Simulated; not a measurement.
System: TeO₂, space group P4_12_12 (No. 92).

Structure:
```xyz
12
Lattice="4.8380 0.0000 0.0000 0.0000 4.8380 0.0000 0.0000 0.0000 7.4695" Properties=species:S:1:pos:R:3 pbc="T T T"
Te    0.0998    0.0998    0.0000
Te    2.3192    2.5188    1.8674
Te    4.7382    4.7382    3.7347
Te    2.5188    2.3192    5.6021
O     0.6855    1.2107    1.4408
O     1.2083    3.1045    3.3082
O     4.1525    3.6273    5.1756
O     3.6297    1.7335    7.0430
O     3.1045    1.2083    4.1613
O     3.6273    4.1525    2.2939
O     1.7335    3.6297    0.4265
O     1.2107    0.6855    6.0286
```

How it was computed, with an electronic-structure code: Born effective charges by linear response at the zone centre, in units of the proton charge, Cartesian axes of the given cell; DFT, PBEsol, plane waves, PAW. Level: PBEsol, no spin polarisation.

```json
{"setting": "periodic directions", "value": "3"}
{"setting": "potentials", "value": "PAW"}
{"setting": "wave cutoff", "value": "420 eV"}
{"setting": "k mesh", "value": "4×4×4"}
```

Describe the result: the mean Born effective charge of each atom. The cases: Te 1; Te 2; Te 3; Te 4; O 1; O 2; O 3; O 4; O 5; O 6; O 7; O 8.

Te 1, Te 2, Te 3 and Te 4 share the largest size, 5.16 e, and the charges add up to 0.00 e. Te 1, Te 2, Te 3 and Te 4 are equally anisotropic; for Te 1: its diagonal components run from 4.93 to 5.62 e. The Born charge xx, in e, is 4.926 for Te 1, 4.926 for Te 2, 4.926 for Te 3, 4.926 for Te 4, −2.233 for O 1, −2.693 for O 2, −2.233 for O 3, −2.693 for O 4, −2.233 for O 5, −2.693 for O 6, −2.233 for O 7 and −2.693 for O 8. The Born charge zz, in e, is 5.618 for Te 1, 5.618 for Te 2, 5.618 for Te 3, 5.618 for Te 4, −2.809 for O 1, −2.809 for O 2, −2.809 for O 3, −2.809 for O 4, −2.809 for O 5, −2.809 for O 6, −2.809 for O 7 and −2.809 for O 8.

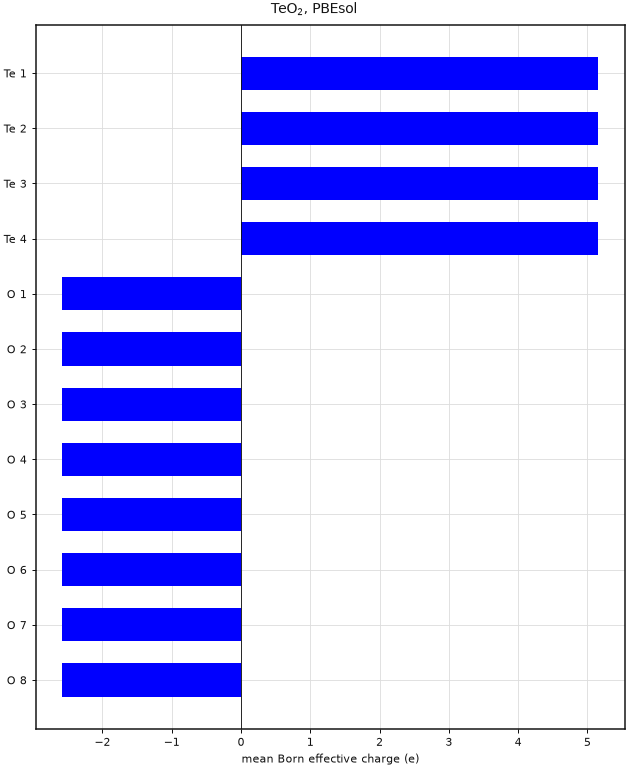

Keep in mind: field response not settled on the k mesh.

The PBEsol phonon run behind this took 3.2 min of wall time on 4 threads of Arm Neoverse V1, with a peak memory of 2.2 GiB. The command was `dft run input.yaml --threads 4 --pin off --max-ram 7372MiB --backend cpu --events-out ev --progress --plain --runs-dir out`. The host was shared with other jobs. The program was a development build.
